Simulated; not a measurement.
Single-point calculation of CH5Al2

- system: CH5Al2, multiplicity 2
- method: UKS r2SCAN-D4/def2-TZVPP

The geometry comes from this level: PBE0-D4/def2-TZVP.

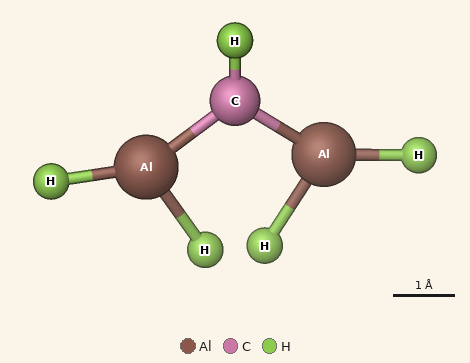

Figure 1. The input geometry (ball-and-stick view, seen at a tilt). Sticks mark near contacts.

Input file
```yaml
crystal:
  periodic: [false, false, false]
  atoms:
    - {symbol: Al, position_ang: [-0.179035, 0.605142, -0.819658]}
    - {symbol: C, position_ang: [-0.122825, 0.412886, 1.004903]}
    - {symbol: Al, position_ang: [0.902881, -1.065575, 1.367198]}
    - {symbol: H, position_ang: [1.241637, -1.437785, -0.415678]}
    - {symbol: H, position_ang: [-0.696075, 1.418093, -2.078591]}
    - {symbol: H, position_ang: [-0.606357, 1.054837, 1.734576]}
    - {symbol: H, position_ang: [0.879909, -0.879159, -1.146950]}
    - {symbol: H, position_ang: [1.541646, -2.037539, 2.444418]}
basis:
  gaussian: {orbitals: def2-TZVPP}
magnetization: {spin_polarized: true, initial_magnetization: 1}
hamiltonian: {xc: r2scan, dispersion: d4}
```

Hardware: 2 threads of Arm Neoverse V1, 23 GiB of memory available, shared host.

Launched with:
```bash
dft run in.yaml --threads 2 --pin off --events-out ev --progress --plain --max-ram 4352MiB
```

Log
```
Functional definition: r2SCAN
  name "r2SCAN"
  cite "Furness, Kaplan, Ning, Perdew & Sun, J. Phys. Chem. Lett. 11, 8208 (2020) doi:10.1021/acs.jpclett.0c02405"
  cite "Furness, Kaplan, Ning, Perdew & Sun, J. Phys. Chem. Lett. 11, 9248 (2020) doi:10.1021/acs.jpclett.0c03077"
  parent r2scan
  parameter k0 = 0.174
  parameter k1 = 0.065
  parameter a1 = 4.9479
  exchange = r2scan_x(k0 = k0, k1 = k1, a1 = a1)
  correlation = r2scan_c
1013 factors; their error is unknown
mean field evaluation 1: about -14291.7357 eV, gradient 5.5e1 eV
mean field evaluation 2: about -14212.9085 eV, gradient 8.9e1 eV
mean field evaluation 4: about -14306.9966 eV, gradient 7.0e0 eV
mean field evaluation 8: about -14307.2820 eV, gradient 2.5e-1 eV
mean field evaluation 16: about -14307.2702 eV, gradient 6.8e-3 eV
mean field -14307.27024940 eV, -525.7824838495 hartree, gradient 5.8e-5 eV, S^2 0.757155; 1 other end points of the search recorded, 0 dependent functions left out
reference -14307.27026860 eV, -525.7824845549 hartree; 19, 18 occupied and 166, 167 virtual orbitals, 1013 factors
Total energy: -14307.30446116 eV, -525.7837411084 hartree
```

Summary

```tsv
quantity	value
outcome	converged
total energy	−14307.3045 eV
mean-field energy	−14307.2703 eV
dispersion energy	−0.0342 eV
⟨S²⟩	0.757
SCF solution under orbital rotations	stable
wall time	12 s (CPU time 23 s)
peak memory	0.41 GiB
```
